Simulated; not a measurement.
Run report: Si4H9F, geometry relaxation

The run: geometry relaxation of Si4H9F. Method and program: RKS PBE0-D4/def2-TZVP.

Figures and captions count atoms from 1; the log counts them from 0 in places.

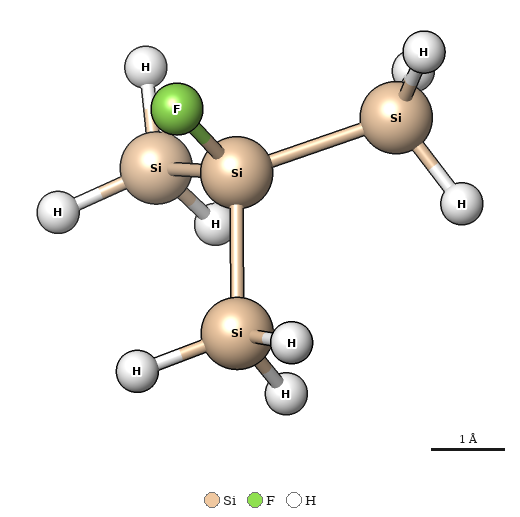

Fig. 1: The structure as given in the input (ball-and-stick view, seen at a tilt). Bond lengths as drawn: F–Si 1.63 Å, H–Si 1.48 to 1.50 Å and Si–Si 2.34 to 2.35 Å.

Summary

```csv
quantity,value
outcome,converged
total energy,−34361.8068 eV
mean-field energy,−34361.4734 eV
dispersion energy,−0.3333 eV
SCF solution under orbital rotations,stable
largest force (length of the vector) at the end,0.004 eV/Å
dipole moment,1.02 D
hardware,"4 CPU threads and a GPU, shared host"
wall time,26 s (CPU time 40 s)
peak memory,0.97 GiB
```

The input
```yaml
crystal:
  periodic: [false, false, false]
  atoms:
    - {symbol: Si, position_ang: [-0.057196, 0.052013, 0.671367]}
    - {symbol: Si, position_ang: [2.184829, -0.161596, 0.024782]}
    - {symbol: Si, position_ang: [-1.342661, 0.822952, -1.130374]}
    - {symbol: Si, position_ang: [-0.176020, 1.584059, 2.445028]}
    - {symbol: F, position_ang: [-0.600974, -1.372971, 1.235317]}
    - {symbol: H, position_ang: [2.617413, 1.152899, -0.526003]}
    - {symbol: H, position_ang: [3.067023, -0.505429, 1.173470]}
    - {symbol: H, position_ang: [2.367550, -1.196572, -1.029757]}
    - {symbol: H, position_ang: [-1.678847, 2.257645, -0.871375]}
    - {symbol: H, position_ang: [-0.605296, 0.777999, -2.418158]}
    - {symbol: H, position_ang: [-2.629073, 0.085163, -1.226144]}
    - {symbol: H, position_ang: [-1.584675, 1.820794, 2.863519]}
    - {symbol: H, position_ang: [0.602436, 1.126615, 3.628392]}
    - {symbol: H, position_ang: [0.398723, 2.872785, 1.967634]}
basis:
  gaussian: {orbitals: def2-TZVP}
hamiltonian: {xc: pbe0, dispersion: d4}
relax: {f_tol: 0.005, max_steps: 200}
```

Launched with:
```bash
dft run in.yaml --threads 4 --pin off --events-out ev --progress --plain --max-ram 66560MiB --backend cuda --devices 0, --max-vram 37GiB
```

What the program printed
```
Functional definition: PBE0
  name "PBE0"
  cite "Adamo & Barone, J. Chem. Phys. 110, 6158 (1999) doi:10.1063/1.478522"
  cite "Perdew, Burke & Ernzerhof, Phys. Rev. Lett. 77, 3865 (1996) doi:10.1103/PhysRevLett.77.3865"
  parent pbe
  parameter a = 0.25
  parameter kappa = 0.804
  parameter beta = 0.06672455060314922
  exchange = (1 - a)*pbe_x(kappa = kappa, mu = beta*pi^2/3) + a*exact_x
  correlation = pbe_c(beta = beta)
1624 factors; their error is unknown
mean field evaluation 1: about -34359.5581 eV, gradient 3.2e1 eV
mean field evaluation 2: about -34358.0488 eV, gradient 4.9e1 eV
mean field evaluation 4: about -34361.2787 eV, gradient 1.4e0 eV
mean field evaluation 8: about -34361.4249 eV, gradient 1.8e-1 eV
mean field -34361.42495844 eV, -1262.7590762123 hartree, gradient 4.0e-5 eV, S^2 0.000000; 0 other end points of the search recorded, 0 dependent functions left out
the calculation of the forces begins
reference -34361.42500310 eV, -1262.7590778535 hartree; 37, 37 occupied and 196, 196 virtual orbitals, 1624 factors
relax step   1: F+E_penalty+E_count = -34361.75837748 eV  Δ(F+E_penalty+E_count) = +0.000e0 eV  max|allowed force component| = 3.315e-1 eV/Å  Δτ_max = 0.0000 Å  (25 SCF iters, accepted)
these checks for a lower state are left out or cut short: starts, cluster_reference, orbital_swaps, neighbouring_geometries, increment
1624 factors; their error is unknown
mean field evaluation 16: about -34361.0594 eV, gradient 8.6e0 eV
mean field -34361.40620634 eV, -1262.7583870853 hartree, gradient 2.7e-5 eV, S^2 0.000000; 0 other end points of the search recorded, 0 dependent functions left out
[... from here on the field's lines of each further geometry are left out, up to the last ...]
relax step   2: F+E_penalty+E_count = -34361.73994327 eV  Δ(F+E_penalty+E_count) = +1.843e-2 eV  max|allowed force component| = 5.391e-1 eV/Å  Δτ_max = 0.1960 Å  (29 SCF iters, rejected (line search))
relax step   3: F+E_penalty+E_count = -34361.77708672 eV  Δ(F+E_penalty+E_count) = -1.871e-2 eV  max|allowed force component| = 4.756e-2 eV/Å  Δτ_max = 0.0978 Å  (29 SCF iters, accepted)
relax step   4: F+E_penalty+E_count = -34361.78150043 eV  Δ(F+E_penalty+E_count) = -4.414e-3 eV  max|allowed force component| = 1.830e-2 eV/Å  Δτ_max = 0.1000 Å  (28 SCF iters, accepted)
relax step   5: F+E_penalty+E_count = -34361.78424412 eV  Δ(F+E_penalty+E_count) = -2.744e-3 eV  max|allowed force component| = 1.617e-1 eV/Å  Δτ_max = 0.1464 Å  (27 SCF iters, accepted)
relax step   6: F+E_penalty+E_count = -34361.78722822 eV  Δ(F+E_penalty+E_count) = -2.984e-3 eV  max|allowed force component| = 1.220e-1 eV/Å  Δτ_max = 0.0346 Å  (28 SCF iters, accepted)
relax step   7: F+E_penalty+E_count = -34361.79313755 eV  Δ(F+E_penalty+E_count) = -5.909e-3 eV  max|allowed force component| = 1.210e-1 eV/Å  Δτ_max = 0.1532 Å  (27 SCF iters, accepted)
relax step   8: F+E_penalty+E_count = -34361.79414008 eV  Δ(F+E_penalty+E_count) = -1.003e-3 eV  max|allowed force component| = 2.565e-1 eV/Å  Δτ_max = 0.1695 Å  (27 SCF iters, accepted)
relax step   9: F+E_penalty+E_count = -34361.79912523 eV  Δ(F+E_penalty+E_count) = -4.985e-3 eV  max|allowed force component| = 1.202e-1 eV/Å  Δτ_max = 0.0290 Å  (29 SCF iters, accepted)
relax step  10: F+E_penalty+E_count = -34361.80298413 eV  Δ(F+E_penalty+E_count) = -3.859e-3 eV  max|allowed force component| = 2.847e-2 eV/Å  Δτ_max = 0.0792 Å  (28 SCF iters, accepted)
relax step  11: F+E_penalty+E_count = -34361.80424606 eV  Δ(F+E_penalty+E_count) = -1.262e-3 eV  max|allowed force component| = 9.396e-2 eV/Å  Δτ_max = 0.1268 Å  (28 SCF iters, accepted)
relax step  12: F+E_penalty+E_count = -34361.80520096 eV  Δ(F+E_penalty+E_count) = -9.549e-4 eV  max|allowed force component| = 9.292e-2 eV/Å  Δτ_max = 0.0338 Å  (28 SCF iters, accepted)
relax step  13: F+E_penalty+E_count = -34361.80591014 eV  Δ(F+E_penalty+E_count) = -7.092e-4 eV  max|allowed force component| = 6.662e-2 eV/Å  Δτ_max = 0.0308 Å  (28 SCF iters, accepted)
relax step  14: F+E_penalty+E_count = -34361.80633733 eV  Δ(F+E_penalty+E_count) = -4.272e-4 eV  max|allowed force component| = 3.973e-2 eV/Å  Δτ_max = 0.0540 Å  (27 SCF iters, accepted)
relax step  15: F+E_penalty+E_count = -34361.80647894 eV  Δ(F+E_penalty+E_count) = -1.416e-4 eV  max|allowed force component| = 2.515e-2 eV/Å  Δτ_max = 0.0547 Å  (27 SCF iters, accepted)
relax step  16: F+E_penalty+E_count = -34361.80656797 eV  Δ(F+E_penalty+E_count) = -8.903e-5 eV  max|allowed force component| = 1.083e-2 eV/Å  Δτ_max = 0.0044 Å  (23 SCF iters, accepted)
relax step  17: F+E_penalty+E_count = -34361.80663775 eV  Δ(F+E_penalty+E_count) = -6.977e-5 eV  max|allowed force component| = 1.028e-3 eV/Å  Δτ_max = 0.0100 Å  (23 SCF iters, accepted)
relax step  18: F+E_penalty+E_count = -34361.80669917 eV  Δ(F+E_penalty+E_count) = -6.142e-5 eV  max|allowed force component| = 1.118e-2 eV/Å  Δτ_max = 0.0210 Å  (28 SCF iters, accepted)
relax step  19: F+E_penalty+E_count = -34361.80671456 eV  Δ(F+E_penalty+E_count) = -1.539e-5 eV  max|allowed force component| = 6.400e-3 eV/Å  Δτ_max = 0.0139 Å  (28 SCF iters, accepted)
the calculation of the forces begins
reference -34361.47343320 eV, -1262.7608576269 hartree; 37, 37 occupied and 196, 196 virtual orbitals, 1624 factors
relax step  20: F+E_penalty+E_count = -34361.80672463 eV  Δ(F+E_penalty+E_count) = -1.007e-5 eV  max|allowed force component| = 3.526e-3 eV/Å  Δτ_max = 0.0076 Å  (23 SCF iters, accepted)
1624 factors; their error is unknown
mean field evaluation 160: about -34361.4734 eV, gradient 7.0e-4 eV
```

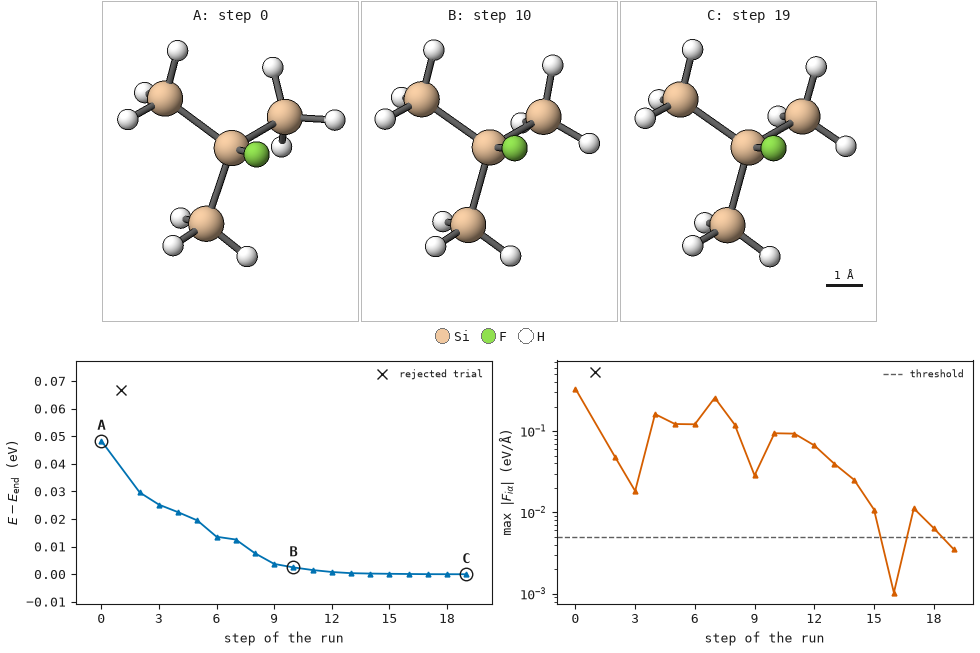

Fig. 2: Frames of the relaxation (ball-and-stick view, seen at a tilt) above the curves, on which the letters mark them (the first geometry is step 0 here and step 1 in the log).

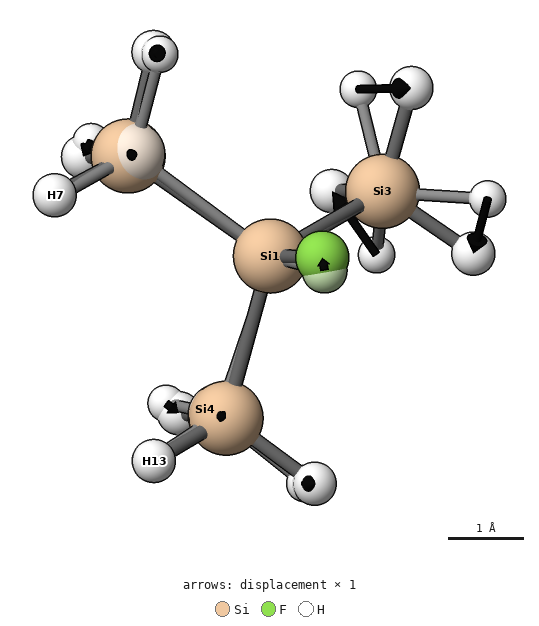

Fig. 3: Start (faint) and end (solid) with the displacements as black arrows, at true length (ball-and-stick view, seen at a tilt). The two geometries are laid on each other by the best rigid fit. H9 moves most after the best rigid fit: 1.05 Å. Largest moves by element: H 1.05 Å, F 0.18 Å, Si 0.14 Å. Among the contacts that change: Si3–H9 1.496 → 1.489 Å, Si1–F5 1.626 → 1.620 Å. Among the angles that change: Si3–Si1–F5 111.8° → 109.3°, Si4–Si1–F5 107.0° → 109.3°, H9–Si3–H10 106.9° → 108.9°. The energy falls by 0.048 eV in 19 geometry steps. Largest force component: 0.33 eV/Å at the start, 0.0035 eV/Å at the end. The line search rejected the trial step at point 1 (counted from 0) and went back. (Atoms are counted from 1 in the order of the input.)

```
mean field -34361.47338824 eV, -1262.7608559745 hartree, gradient 2.6e-5 eV, S^2 0.000000; 1 other end points of the search recorded, 0 dependent functions left out
the calculation of the forces begins
reference -34361.47343320 eV, -1262.7608576269 hartree; 37, 37 occupied and 196, 196 virtual orbitals, 1624 factors
Total energy: -34361.80676959 eV, -1262.7731075134 hartree
Atom 0 at    -0.019209     0.050133     0.661596 Å, force    -0.000652    -0.002471    -0.001274 eV/Å
Atom 1 at     2.235426    -0.022708     0.019619 Å, force     0.003526    -0.001134     0.000669 eV/Å
Atom 2 at    -1.322512     0.810913    -1.133788 Å, force    -0.000757    -0.000120     0.001820 eV/Å
Atom 3 at    -0.270305     1.495486     2.491430 Å, force    -0.000111     0.001809     0.001336 eV/Å
Atom 4 at    -0.505077    -1.436627     1.083544 Å, force     0.001973     0.003290    -0.001280 eV/Å
Atom 5 at     2.637331     1.360600    -0.357055 Å, force    -0.001637    -0.002548     0.000948 eV/Å
Atom 6 at     3.097962    -0.487550     1.138737 Å, force    -0.000940     0.000755    -0.002249 eV/Å
Atom 7 at     2.432472    -0.917842    -1.151876 Å, force    -0.000714     0.001501     0.002241 eV/Å
Atom 8 at    -0.840678     2.173904    -1.489549 Å, force    -0.000160    -0.000379     0.000353 eV/Å
Atom 9 at    -1.174799    -0.077165    -2.317677 Å, force    -0.000467     0.000545     0.000102 eV/Å
Atom 10 at    -2.759824     0.889674    -0.759635 Å, force     0.000174     0.000167    -0.000798 eV/Å
Atom 11 at    -1.692467     1.580461     2.918692 Å, force     0.001889    -0.000201    -0.000830 eV/Å
Atom 12 at     0.559081     1.051525     3.643563 Å, force    -0.001392     0.000860    -0.001503 eV/Å
Atom 13 at     0.185830     2.845551     2.060097 Å, force    -0.000732    -0.002073     0.000465 eV/Å
Dipole moment:     0.063018     0.195027    -0.055159 e Å
```

Trajectory as extended XYZ (Å, eV, eV/Å), 8 of the 20 frames kept, from step=1 to step=20
```
14
Properties=species:S:1:pos:R:3:forces:R:3 step=1 energy=-34361.75838
Si   -0.0572    0.0520    0.6714    0.1030  -0.1799   0.3315
Si    2.1848   -0.1616    0.0248    0.1130  -0.0616  -0.0402
Si   -1.3427    0.8230   -1.1304   -0.2131   0.3191   0.0326
Si   -0.1760    1.5841    2.4450   -0.0352   0.0926  -0.0002
F    -0.6010   -1.3730    1.2353    0.0281   0.1375  -0.2028
H     2.6174    1.1529   -0.5260   -0.0305   0.0149   0.0056
H     3.0670   -0.5054    1.1735   -0.0416   0.0155   0.0133
H     2.3676   -1.1966   -1.0298   -0.0460   0.0152   0.0014
H    -1.6788    2.2576   -0.8714    0.0656  -0.0967   0.0026
H    -0.6053    0.7780   -2.4182    0.0141  -0.1150  -0.0352
H    -2.6291    0.0852   -1.2261    0.0383  -0.0873  -0.0420
H    -1.5847    1.8208    2.8635    0.0043  -0.0108  -0.0155
H     0.6024    1.1266    3.6284    0.0018  -0.0347  -0.0440
H     0.3987    2.8728    1.9676   -0.0019  -0.0087  -0.0071
14
Properties=species:S:1:pos:R:3:forces:R:3 step=4 energy=-34361.78150
Si   -0.0311    0.0670    0.6873    0.0151   0.0147  -0.0046
Si    2.2058   -0.1410    0.0176    0.0018   0.0144   0.0063
Si   -1.3343    0.8413   -1.1133   -0.0045   0.0005  -0.0070
Si   -0.2037    1.5808    2.4684   -0.0018  -0.0008   0.0038
F    -0.5823   -1.3847    1.1461   -0.0048  -0.0172   0.0041
H     2.6364    1.1836   -0.5105   -0.0031  -0.0063   0.0044
H     3.0901   -0.5185    1.1525   -0.0005   0.0006  -0.0037
H     2.3355   -1.1556   -1.0620    0.0014   0.0004  -0.0034
H    -1.5471    2.3076   -0.9650    0.0076  -0.0111  -0.0098
H    -0.6653    0.5920   -2.4192   -0.0126  -0.0084   0.0095
H    -2.6530    0.1525   -1.1014    0.0034   0.0183   0.0020
H    -1.6220    1.8016    2.8592    0.0033  -0.0035  -0.0001
H     0.5648    1.1196    3.6556   -0.0052  -0.0008  -0.0029
H     0.3692    2.8702    1.9924   -0.0002  -0.0007   0.0014
14
Properties=species:S:1:pos:R:3:forces:R:3 step=6 energy=-34361.78723
Si   -0.0234    0.0694    0.6827    0.0320   0.0362  -0.0223
Si    2.2169   -0.1166    0.0160    0.0007   0.0250   0.0041
Si   -1.3306    0.8343   -1.1135   -0.0685   0.0294  -0.1220
Si   -0.2185    1.5664    2.4757   -0.0081  -0.0104   0.0082
F    -0.5638   -1.3907    1.1236   -0.0106  -0.0496   0.0263
H     2.6455    1.2186   -0.4876   -0.0047  -0.0129   0.0076
H     3.0978   -0.5112    1.1478   -0.0008   0.0012  -0.0062
H     2.3528   -1.1111   -1.0815    0.0022  -0.0002   0.0016
H    -1.4070    2.3259   -1.0650    0.0160  -0.1048  -0.0044
H    -0.7484    0.4327   -2.4303   -0.0519   0.0252   0.1097
H    -2.7084    0.2696   -1.0008    0.0905   0.0580  -0.0027
H    -1.6420    1.7702    2.8574    0.0071   0.0008   0.0006
H     0.5428    1.0936    3.6628   -0.0037   0.0029  -0.0019
H     0.3494    2.8652    2.0205   -0.0003  -0.0007   0.0013
14
Properties=species:S:1:pos:R:3:forces:R:3 step=9 energy=-34361.79912
Si   -0.0185    0.0558    0.6719   -0.0432  -0.0855   0.0236
Si    2.2300   -0.0689    0.0188    0.0081   0.0229  -0.0225
Si   -1.3332    0.8166   -1.1197   -0.0772   0.0719  -0.1202
Si   -0.2436    1.5265    2.4841    0.0032   0.0141  -0.0107
F    -0.5249   -1.4219    1.1080    0.0168   0.0445  -0.0176
H     2.6262    1.2874   -0.4507    0.0074   0.0006   0.0002
H     3.1138   -0.4649    1.1475   -0.0124   0.0010   0.0072
H     2.4050   -1.0345   -1.0989   -0.0064   0.0006   0.0041
H    -1.1311    2.2921   -1.2466    0.0035  -0.1011   0.0189
H    -0.9419    0.1782   -2.4117   -0.0183   0.0208   0.1013
H    -2.7829    0.5533   -0.8735    0.1199   0.0128   0.0130
H    -1.6691    1.7147    2.8644    0.0002  -0.0050  -0.0029
H     0.5181    1.0470    3.6681    0.0004  -0.0055  -0.0041
H     0.3154    2.8349    2.0462   -0.0019   0.0078   0.0098
14
Properties=species:S:1:pos:R:3:forces:R:3 step=12 energy=-34361.80520
Si   -0.0208    0.0427    0.6637    0.0494   0.0929  -0.0325
Si    2.2318   -0.0333    0.0136   -0.0007  -0.0114   0.0167
Si   -1.3253    0.8146   -1.1248   -0.0389   0.0116  -0.0188
Si   -0.2605    1.5025    2.4840   -0.0071  -0.0068   0.0076
F    -0.5077   -1.4398    1.0886   -0.0213  -0.0590   0.0171
H     2.6200    1.3324   -0.4348   -0.0081  -0.0027   0.0035
H     3.1029   -0.4328    1.1512    0.0093  -0.0004  -0.0062
H     2.4304   -0.9858   -1.1113    0.0010   0.0020   0.0000
H    -0.9459    2.2344   -1.3790   -0.0085  -0.0487   0.0077
H    -1.0838    0.0216   -2.3621   -0.0096   0.0190   0.0302
H    -2.7728    0.7534   -0.7785    0.0335   0.0107  -0.0226
H    -1.6888    1.6574    2.8694    0.0023  -0.0004   0.0014
H     0.5114    1.0199    3.6602    0.0003   0.0019   0.0002
H     0.2723    2.8292    2.0676   -0.0016  -0.0086  -0.0044
14
Properties=species:S:1:pos:R:3:forces:R:3 step=15 energy=-34361.80648
Si   -0.0165    0.0467    0.6597   -0.0024   0.0072   0.0057
Si    2.2377   -0.0199    0.0164    0.0037   0.0006  -0.0049
Si   -1.3254    0.8133   -1.1283   -0.0063   0.0083  -0.0245
Si   -0.2705    1.4901    2.4907   -0.0017  -0.0008   0.0059
F    -0.4999   -1.4412    1.0788   -0.0008  -0.0051   0.0035
H     2.6199    1.3546   -0.4095   -0.0004  -0.0022   0.0021
H     3.1119   -0.4346    1.1461   -0.0043  -0.0004  -0.0005
H     2.4406   -0.9526   -1.1241    0.0007   0.0009  -0.0008
H    -0.8519    2.1847   -1.4687   -0.0107  -0.0230   0.0032
H    -1.1707   -0.0618   -2.3227   -0.0055   0.0170   0.0177
H    -2.7646    0.8782   -0.7532    0.0252  -0.0020  -0.0058
H    -1.6989    1.6106    2.8882    0.0046  -0.0009  -0.0001
H     0.5222    1.0182    3.6574   -0.0007   0.0028  -0.0009
H     0.2294    2.8301    2.0768   -0.0013  -0.0024  -0.0006
14
Properties=species:S:1:pos:R:3:forces:R:3 step=17 energy=-34361.80664
Si   -0.0173    0.0483    0.6605    0.0003   0.0010  -0.0002
Si    2.2370   -0.0210    0.0169   -0.0010  -0.0002   0.0004
Si   -1.3243    0.8128   -1.1307    0.0005  -0.0004   0.0005
Si   -0.2701    1.4917    2.4917    0.0000  -0.0004  -0.0005
F    -0.5013   -1.4394    1.0808   -0.0002  -0.0001   0.0001
H     2.6245    1.3555   -0.3971    0.0004   0.0001   0.0008
H     3.1073   -0.4480    1.1448   -0.0001  -0.0010  -0.0001
H     2.4384   -0.9450   -1.1311   -0.0001   0.0005  -0.0006
H    -0.8525    2.1825   -1.4738   -0.0001   0.0001  -0.0002
H    -1.1704   -0.0630   -2.3228    0.0002  -0.0001   0.0000
H    -2.7621    0.8777   -0.7559   -0.0001  -0.0002  -0.0003
H    -1.6969    1.6037    2.8965    0.0001  -0.0004   0.0006
H     0.5315    1.0268    3.6550    0.0007   0.0005  -0.0003
H     0.2194    2.8339    2.0730   -0.0006   0.0005  -0.0002
14
Properties=species:S:1:pos:R:3:forces:R:3 step=20 energy=-34361.80673
Si   -0.0192    0.0501    0.6616   -0.0007  -0.0025  -0.0013
Si    2.2354   -0.0227    0.0196    0.0035  -0.0011   0.0007
Si   -1.3225    0.8109   -1.1338   -0.0008  -0.0001   0.0018
Si   -0.2703    1.4955    2.4914   -0.0001   0.0018   0.0013
F    -0.5051   -1.4366    1.0835    0.0020   0.0033  -0.0013
H     2.6373    1.3606   -0.3571   -0.0016  -0.0025   0.0009
H     3.0980   -0.4875    1.1387   -0.0009   0.0008  -0.0022
H     2.4325   -0.9178   -1.1519   -0.0007   0.0015   0.0022
H    -0.8407    2.1739   -1.4895   -0.0002  -0.0004   0.0004
H    -1.1748   -0.0772   -2.3177   -0.0005   0.0005   0.0001
H    -2.7598    0.8897   -0.7596    0.0002   0.0002  -0.0008
H    -1.6925    1.5805    2.9187    0.0019  -0.0002  -0.0008
H     0.5591    1.0515    3.6436   -0.0014   0.0009  -0.0015
H     0.1858    2.8456    2.0601   -0.0007  -0.0021   0.0005
```

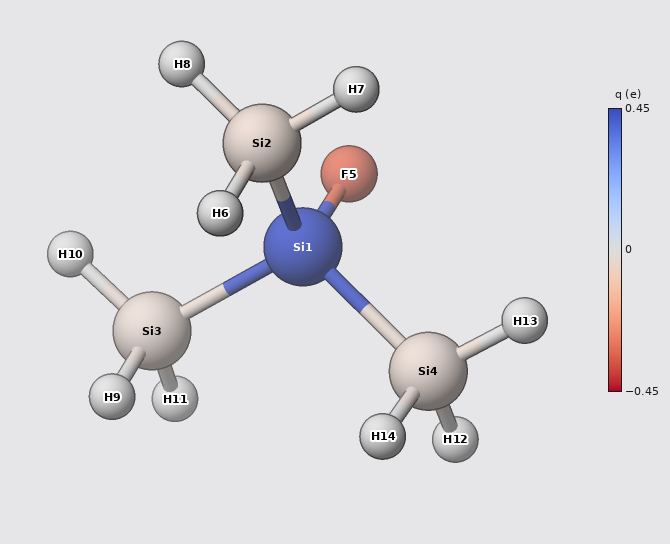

Fig. 4: Mulliken charges, as the colour of each atom (ball-and-stick view, seen at a tilt; atoms are numbered from 1 in the order of the input; Mulliken charges depend strongly on the basis). By element: Si −0.03 to +0.43, F −0.32 and H 0.00 e.

Hardware used: one NVIDIA H100 GPU, with 4 threads of AMD EPYC 7R13. The machine and GPU were shared, and the program was a development build.
